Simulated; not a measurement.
# CdBr₂: absorption of a single sheet

A sheet of CdBr₂, a = 4.062 Å in the plane. Its cell was built from a single layer of CdI₂, with all I replaced by Br. The response was computed with PBE, from independent transitions between the bands, on a mesh of 15 × 15 × 1 k-points, with Gaussian lines of 0.17 eV full width. The curve is for a free sheet in a vacuum, with light falling on it at a right angle.

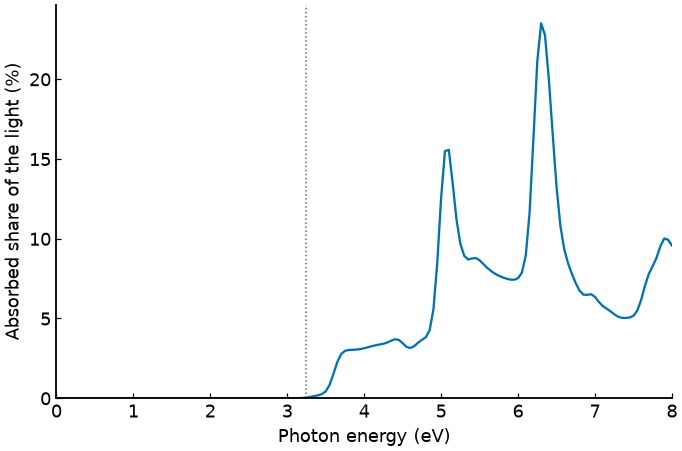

The dotted line marks the smallest vertical gap on the mesh, 3.24 eV. In the range drawn absorption is strongest at 6.3 eV, where the sheet takes up 23.5 % of the light. The first maximum lies at 4.4 eV with 3.7 %. At 4 eV it absorbs 3.1 %.

The attraction between electron and hole, which binds excitons especially strongly in sheets, is left out. Local fields are left out too. PBE as a rule gives too small a gap, which the missing attraction, strong in sheets, offsets in part. Whether the sheet is stable in this form isn't tested.

Run time: 19 s on 4 threads of AMD EPYC 7R13 (Zen 3), shared host (SCF and optical response, PBE, CdBr2, 3 atoms, k-mesh 8×8×1, cutoff 420 eV, dense mesh 15×15×1).
